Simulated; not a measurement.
# C2HClS: a spread of methods and bases

Aim: run C2HClS under a spread of inputs, and see what each costs and gives.

Computed with an electronic-structure code, Gaussian basis. Level: the settings change from run to run.

**1. The relaxed structure**

The geometry comes from an earlier relaxation with PBE0-D4 in a triple-zeta def2 set; it is a stationary point.

SMILES `S=C=CCl`, 5 atoms, charge 0, spin multiplicity 1.

Atoms are counted from 1 here; the program's logs count them from 0.

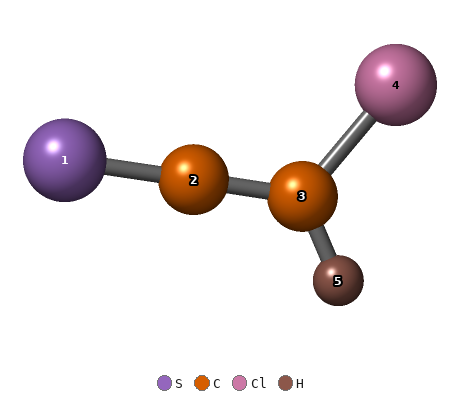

The geometry (sulfur purple, carbon orange, chlorine pink, hydrogen brown); atoms are numbered from 1 in the order of the file.

**2. wPBEh/def2-TZVPD**

This run has charge -1, multiplicity 2.

in.yaml reads:

```yaml
crystal:
  periodic: [false, false, false]
  atoms:
    - {symbol: S, position_ang: [-1.120647, -1.526288, 1.338368]}
    - {symbol: C, position_ang: [-0.306142, -0.540417, 0.468184]}
    - {symbol: C, position_ang: [0.387459, 0.291477, -0.265290]}
    - {symbol: Cl, position_ang: [-0.376678, 1.355789, -1.379220]}
    - {symbol: H, position_ang: [1.466009, 0.345841, -0.203441]}
basis:
  gaussian: {orbitals: def2-TZVPD}
total_charge: -1
magnetization: {spin_polarized: true, initial_magnetization: 1}
hamiltonian: {xc: {name: wPBEh}}
output: {forces: true}
```

Launch:

```bash
$ dft run in.yaml --threads 2 --pin off --events-out ev --progress --plain --max-ram 4352MiB
```

The program printed, shortened:

```text
Functional definition: wPBEh
  name "wPBEh"
  cite "Heyd, Scuseria & Ernzerhof, J. Chem. Phys. 118, 8207 (2003) doi:10.1063/1.1564060"
  cite "Krukau, Vydrov, Izmaylov & Scuseria, J. Chem. Phys. 125, 224106 (2006) doi:10.1063/1.2404663"
  cite "Heyd & Scuseria, J. Chem. Phys. 120, 7274 (2004) doi:10.1063/1.1668634"
  cite "Ernzerhof & Perdew, J. Chem. Phys. 109, 3313 (1998) doi:10.1063/1.476928"
  cite "Perdew, Burke & Ernzerhof, Phys. Rev. Lett. 77, 3865 (1996) doi:10.1103/PhysRevLett.77.3865"
  parent pbe
[...]
1022 factors; their error is unknown
85 factors; integrals over basis functions are off by at most 4.1e-5 eV
[...]
mean field -25439.86760325 eV, -934.8978906578 hartree, gradient 8.6e-5 eV, S^2 0.757573; 0 other end points of the search recorded, 0 dependent functions left out
[...]
reference -25439.86765783 eV, -934.8978926638 hartree; 24, 23 occupied and 151, 152 virtual orbitals, 1022 factors
Total energy: -25439.86765783 eV, -934.8978926638 hartree
Atom 0 at    -1.120647    -1.526288     1.338368 Å, force    -1.723689    -1.973969     1.732263 eV/Å
Atom 1 at    -0.306142    -0.540417     0.468184 Å, force     1.822132     1.819035    -1.571212 eV/Å
Atom 2 at     0.387459     0.291477    -0.265290 Å, force     0.235442    -1.708411     1.682473 eV/Å
Atom 3 at    -0.376678     1.355789    -1.379220 Å, force    -0.541062     1.450129    -1.464585 eV/Å
Atom 4 at     1.466009     0.345841    -0.203441 Å, force     0.207177     0.413215    -0.378938 eV/Å
Dipole moment:     0.246546     0.338889    -0.302641 e Å
```

Run time: 8 s. Hardware: 2 threads of Arm Neoverse V1, shared host; peak memory 0.5 GiB.

Largest force 3.141 eV/Å, ⟨S²⟩ 0.758.

**3. PBE-QIDH/6-31G***

This run has unrestricted orbitals, a point charge of 0.50 e beside it.

in.yaml, as its differences from that of step 2:

```diff
@@ -9,6 +9,5 @@
 basis:
-  gaussian: {orbitals: def2-TZVPD}
-total_charge: -1
-magnetization: {spin_polarized: true, initial_magnetization: 1}
-hamiltonian: {xc: {name: wPBEh}}
+  gaussian: {orbitals: "6-31G*", point_charges: [{charge: 0.50, position_ang: [4.141, 0.032, 0.120]}]}
+magnetization: {spin_polarized: true, initial_magnetization: 0}
+hamiltonian: {xc: {name: PBE-QIDH}}
 output: {forces: true}
```

The command is unchanged.

The program printed, shortened:

```text
Functional definition: PBE-QIDH
  name "PBE-QIDH"
  cite "Brémond, Sancho-García, Pérez-Jiménez & Adamo, J. Chem. Phys. 141, 031101 (2014) doi:10.1063/1.4890314"
  cite "Perdew, Burke & Ernzerhof, Phys. Rev. Lett. 77, 3865 (1996) doi:10.1103/PhysRevLett.77.3865"
[...]
655 factors; integrals over basis functions are off by at most 6.2e-4 eV
[...]
mean field -25423.07116923 eV, -934.2806330925 hartree, gradient 3.6e-6 eV, S^2 0.000000; 6 other end points of the search recorded, 0 dependent functions left out
12 core orbitals not correlated: weight in the atoms' cores, before any rotation towards them, 1.000 or more for the frozen orbitals, at most 0.000 for the correlated occupied ones
reference -25423.07117727 eV, -934.2806333882 hartree; 11, 11 occupied and 47, 47 virtual orbitals, 655 factors
second order -15.81245422 eV of doubles, -0.00000000 eV of singles
[...]
Total energy: -25428.34199535 eV, -934.4743323797 hartree
Atom 0 at    -1.120647    -1.526288     1.338368 Å, force    -0.100273    -0.098116     0.084771 eV/Å
Atom 1 at    -0.306142    -0.540417     0.468184 Å, force    -0.007554    -0.161250     0.158419 eV/Å
Atom 2 at     0.387459     0.291477    -0.265290 Å, force     0.142210     0.222443    -0.215462 eV/Å
Atom 3 at    -0.376678     1.355789    -1.379220 Å, force     0.085690     0.019636    -0.010124 eV/Å
Atom 4 at     1.466009     0.345841    -0.203441 Å, force    -0.187431     0.021536    -0.018178 eV/Å
Dipole moment:     0.032276    -0.136913     0.140160 e Å
```

Wall time 7 s (2 threads of Arm Neoverse V1, shared host).

Largest force 0.341 eV/Å, dipole 0.95 D, ⟨S²⟩ 0.000.

**4. wB97X/pcseg-2**

Options: high accuracy.

in.yaml, as its differences from that of step 3:

```diff
@@ -9,5 +9,5 @@
 basis:
-  gaussian: {orbitals: "6-31G*", point_charges: [{charge: 0.50, position_ang: [4.141, 0.032, 0.120]}]}
-magnetization: {spin_polarized: true, initial_magnetization: 0}
-hamiltonian: {xc: {name: PBE-QIDH}}
+  gaussian: {orbitals: pcseg-2}
+hamiltonian: {xc: {name: wB97X}}
+accuracy: high
 output: {forces: true}
```

The command is unchanged.

The program printed, shortened:

```text
Functional definition: wB97X
  name "wB97X"
  cite "Chai & Head-Gordon, J. Chem. Phys. 128, 084106 (2008) doi:10.1063/1.2834918"
  cite "Becke, J. Chem. Phys. 107, 8554 (1997) doi:10.1063/1.475007"
[...]
  # The coefficients of nought are those of the uniform gas.
[...]
      + exact_x_lr(omega)
[...]
      + integral(e_c_pw_opposite_spin*poly(b97_u_opposite, 1, cos1, cos2, cos3, cos4))
2347 factors; integrals over basis functions are off by at most 3.9e-9 eV
339 factors; integrals over basis functions are off by at most 1.4e-9 eV
[...]
mean field -25447.51769378 eV, -935.1790262993 hartree, gradient 1.7e-8 eV, S^2 0.000000; 0 other end points of the search recorded, 0 dependent functions left out
[...]
reference -25447.51769121 eV, -935.1790262051 hartree; 23, 23 occupied and 119, 119 virtual orbitals, 2347 factors
Total energy: -25447.51769121 eV, -935.1790262051 hartree
Atom 0 at    -1.120647    -1.526288     1.338368 Å, force     0.045553     0.054390    -0.048135 eV/Å
Atom 1 at    -0.306142    -0.540417     0.468184 Å, force     0.079783     0.076910    -0.065717 eV/Å
Atom 2 at     0.387459     0.291477    -0.265290 Å, force     0.026047    -0.162955     0.160650 eV/Å
Atom 3 at    -0.376678     1.355789    -1.379220 Å, force    -0.047395     0.056463    -0.059823 eV/Å
Atom 4 at     1.466009     0.345841    -0.203441 Å, force    -0.103989    -0.024808     0.013025 eV/Å
Dipole moment:     0.189605    -0.074241     0.092193 e Å
```

It took 30 s on 2 threads of Arm Neoverse V1, shared host; peak memory 0.72 GiB.

Largest force 0.230 eV/Å, dipole 1.07 D.

**5. SPW92/6-31G**

This run has relativity set to none.

in.yaml, as its differences from that of step 4:

```diff
@@ -9,5 +9,3 @@
 basis:
-  gaussian: {orbitals: pcseg-2}
-hamiltonian: {xc: {name: wB97X}}
-accuracy: high
-output: {forces: true}
+  gaussian: {orbitals: 6-31G}
+hamiltonian: {xc: {name: SPW92}, pseudopotentials: {relativity: none}}
```

Same command.

The program printed:

```text
Functional definition: SPW92
  name "SPW92"
  cite "Dirac, Proc. Camb. Phil. Soc. 26, 376 (1930) doi:10.1017/S0305004100016108"
  cite "Slater, Phys. Rev. 81, 385 (1951) doi:10.1103/PhysRev.81.385"
  cite "Perdew & Wang, Phys. Rev. B 45, 13244 (1992) doi:10.1103/PhysRevB.45.13244"
  exchange = slater_x
  correlation = pw_c
567 factors; integrals over basis functions are off by at most 2.2e-4 eV
mean field evaluation 1: about -25341.5052 eV, gradient 4.4e1 eV
mean field evaluation 2: about -25326.4875 eV, gradient 7.8e1 eV
mean field evaluation 4: about -25346.3779 eV, gradient 4.9e0 eV
mean field evaluation 8: about -25346.4755 eV, gradient 3.5e-2 eV
mean field -25346.47059892 eV, -931.4656140556 hartree, gradient 4.2e-5 eV, S^2 0.000000; 0 other end points of the search recorded, 0 dependent functions left out
reference -25346.47062339 eV, -931.4656149547 hartree; 23, 23 occupied and 23, 23 virtual orbitals, 567 factors
Total energy: -25346.47062339 eV, -931.4656149547 hartree
```

It took 0.4 s on 2 threads of Arm Neoverse V1, shared host.

**6. B3LYP5/def2-SVPD**

Set apart from the defaults: the search for lower states set to light.

in.yaml, as its differences from that of step 5:

```diff
@@ -9,3 +9,5 @@
 basis:
-  gaussian: {orbitals: 6-31G}
-hamiltonian: {xc: {name: SPW92}, pseudopotentials: {relativity: none}}
+  gaussian: {orbitals: def2-SVPD}
+hamiltonian: {xc: {name: B3LYP5}}
+scf: {lower_state_search: light}
+output: {forces: true}
```

The command is unchanged.

The program printed, shortened:

```text
Functional definition: B3LYP5
  name "B3LYP5"
  cite "Stephens, Devlin, Chabalowski & Frisch, J. Phys. Chem. 98, 11623 (1994) doi:10.1021/j100096a001"
  cite "Becke, Phys. Rev. A 38, 3098 (1988) doi:10.1103/PhysRevA.38.3098"
  cite "Lee, Yang & Parr, Phys. Rev. B 37, 785 (1988) doi:10.1103/PhysRevB.37.785"
  cite "Vosko, Wilk & Nusair, Can. J. Phys. 58, 1200 (1980) doi:10.1139/p80-159"
[...]
974 factors; integrals over basis functions are off by at most 1.1e-3 eV
[...]
mean field -25434.13506068 eV, -934.6872236040 hartree, gradient 3.3e-5 eV, S^2 0.000000; 0 other end points of the search recorded, 0 dependent functions left out
[...]
reference -25434.13529618 eV, -934.6872322587 hartree; 23, 23 occupied and 79, 79 virtual orbitals, 974 factors
Total energy: -25434.13529618 eV, -934.6872322587 hartree
Atom 0 at    -1.120647    -1.526288     1.338368 Å, force    -0.462661    -0.549633     0.484041 eV/Å
Atom 1 at    -0.306142    -0.540417     0.468184 Å, force     0.119857     0.028892    -0.014978 eV/Å
Atom 2 at     0.387459     0.291477    -0.265290 Å, force     0.267929    -0.001815     0.030029 eV/Å
Atom 3 at    -0.376678     1.355789    -1.379220 Å, force    -0.284229     0.496096    -0.511576 eV/Å
Atom 4 at     1.466009     0.345841    -0.203441 Å, force     0.359105     0.026460     0.012483 eV/Å
Dipole moment:     0.172621    -0.082511     0.098412 e Å
```

It took 1.9 s on 2 threads of Arm Neoverse V1, shared host.

Largest force 0.866 eV/Å, dipole 1.03 D.

**7. PBE/def2-TZVPD**

This run has atoms shaken by 0.08 Å, D3(BJ) dispersion.

in.yaml reads:

```yaml
crystal:
  periodic: [false, false, false]
  atoms:
    - {symbol: S, position_ang: [-1.074881, -1.671190, 1.239380]}
    - {symbol: C, position_ang: [-0.407403, -0.462029, 0.353450]}
    - {symbol: C, position_ang: [0.420659, 0.256491, -0.170960]}
    - {symbol: Cl, position_ang: [-0.545072, 1.332630, -1.414930]}
    - {symbol: H, position_ang: [1.482729, 0.290270, -0.097159]}
basis:
  gaussian: {orbitals: def2-TZVPD}
hamiltonian: {xc: {name: PBE}, dispersion: d3bj}
output: {forces: true}
```

Same command.

The program printed, shortened:

```text
Functional definition: PBE
  name "PBE"
  cite "Perdew, Burke & Ernzerhof, Phys. Rev. Lett. 77, 3865 (1996) doi:10.1103/PhysRevLett.77.3865"
  parent pbe
[...]
972 factors; their error is unknown
[...]
mean field -25435.02429630 eV, -934.7199024104 hartree, gradient 2.3e-5 eV, S^2 0.000000; 1 other end points of the search recorded, 0 dependent functions left out
[...]
reference -25435.02436074 eV, -934.7199047784 hartree; 23, 23 occupied and 152, 152 virtual orbitals, 972 factors
Total energy: -25435.14650560 eV, -934.7243935192 hartree
Atom 0 at    -1.074881    -1.671190     1.239380 Å, force     0.531783     2.100679    -1.514453 eV/Å
Atom 1 at    -0.407403    -0.462029     0.353450 Å, force    -4.652534    -7.040843     5.309748 eV/Å
Atom 2 at     0.420659     0.256491    -0.170960 Å, force     2.208222     5.137512    -4.465644 eV/Å
Atom 3 at    -0.545072     1.332630    -1.414930 Å, force     1.214676    -0.576762     0.852865 eV/Å
Atom 4 at     1.482729     0.290270    -0.097159 Å, force     0.697854     0.379413    -0.182517 eV/Å
Dipole moment:     0.275444    -0.055999     0.081858 e Å
```

Wall time 2.8 s (2 threads of Arm Neoverse V1, shared host).

Largest force 9.971 eV/Å, dipole 1.41 D.

**8. wB97X/aug-cc-pVTZ**

Options: charge +1, multiplicity 2, a point charge of 2.00 e beside it, high accuracy, the search for lower states set to full.

in.yaml reads:

```yaml
crystal:
  periodic: [false, false, false]
  atoms:
    - {symbol: S, position_ang: [-1.120647, -1.526288, 1.338368]}
    - {symbol: C, position_ang: [-0.306142, -0.540417, 0.468184]}
    - {symbol: C, position_ang: [0.387459, 0.291477, -0.265290]}
    - {symbol: Cl, position_ang: [-0.376678, 1.355789, -1.379220]}
    - {symbol: H, position_ang: [1.466009, 0.345841, -0.203441]}
basis:
  gaussian: {orbitals: aug-cc-pVTZ, point_charges: [{charge: 2.00, position_ang: [4.853, 0.371, -0.058]}]}
total_charge: 1
magnetization: {spin_polarized: true, initial_magnetization: 1}
hamiltonian: {xc: {name: wB97X}}
accuracy: high
scf: {lower_state_search: full}
```

Launched as before.

The program printed, shortened:

```text
Functional definition: wB97X
  name "wB97X"
  cite "Chai & Head-Gordon, J. Chem. Phys. 128, 084106 (2008) doi:10.1063/1.2834918"
  cite "Becke, J. Chem. Phys. 107, 8554 (1997) doi:10.1063/1.475007"
[...]
  # The coefficients of nought are those of the uniform gas.
[...]
      + exact_x_lr(omega)
[...]
      + integral(e_c_pw_opposite_spin*poly(b97_u_opposite, 1, cos1, cos2, cos3, cos4))
3059 factors; integrals over basis functions are off by at most 3.5e-9 eV
553 factors; integrals over basis functions are off by at most 1.5e-9 eV
[...]
mean field -25433.23909190 eV, -934.6542973587 hartree, gradient 7.9e-8 eV, S^2 0.794187; 6 other end points of the search recorded, 0 dependent functions left out
reference -25433.23908636 eV, -934.6542971550 hartree; 23, 22 occupied and 192, 193 virtual orbitals, 3059 factors
Total energy: -25433.23908636 eV, -934.6542971550 hartree
```

It took 7.2 min on 2 threads of Arm Neoverse V1, shared host; peak memory 2 GiB.

⟨S²⟩ 0.794.

**9. All runs side by side**

```csv
level,charge,multiplicity,geometry,functions,energy (eV),time
wPBEh/def2-TZVPD,-1,2,relaxed,175,-25439.868,8 s
PBE-QIDH/6-31G*,0,1,"relaxed, point charge",70,-25428.342,7 s
wB97X/pcseg-2,0,1,relaxed,142,-25447.518,30 s
SPW92/6-31G,0,1,relaxed,46,-25346.471,0.4 s
B3LYP5/def2-SVPD,0,1,relaxed,102,-25434.135,1.9 s
PBE/def2-TZVPD,0,1,shaken,175,-25435.147,2.8 s
wB97X/aug-cc-pVTZ,1,2,"relaxed, point charge",215,-25433.239,7.2 min
```

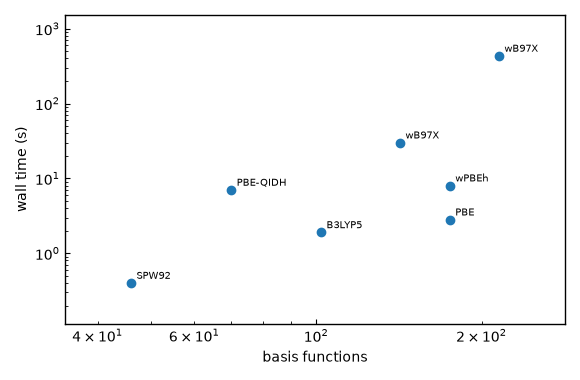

Wall time against the number of basis functions (shared host).

**10. Results**

```
                                         quantity                       value
                                             runs                           7
                                         quickest          SPW92/6-31G, 0.4 s
                                          slowest  wB97X/aug-cc-pVTZ, 7.2 min
spread of total energies, same state and geometry                    101.0 eV
                  dipole, same state and geometry              1.03 to 1.07 D
```

In words: wB97X/aug-cc-pVTZ took 1082 times as long as SPW92/6-31G. The jobs differ in tasks and options as well as level. The totals spread over 101 eV; they can't be compared across methods or bases. At the PBE0-D4/def2-TZVP geometry and in the same state, runs without warnings or point charges leave forces up to 0.87 eV/Å (B3LYP5/def2-SVPD), against 10.0 eV/Å where the atoms were moved.
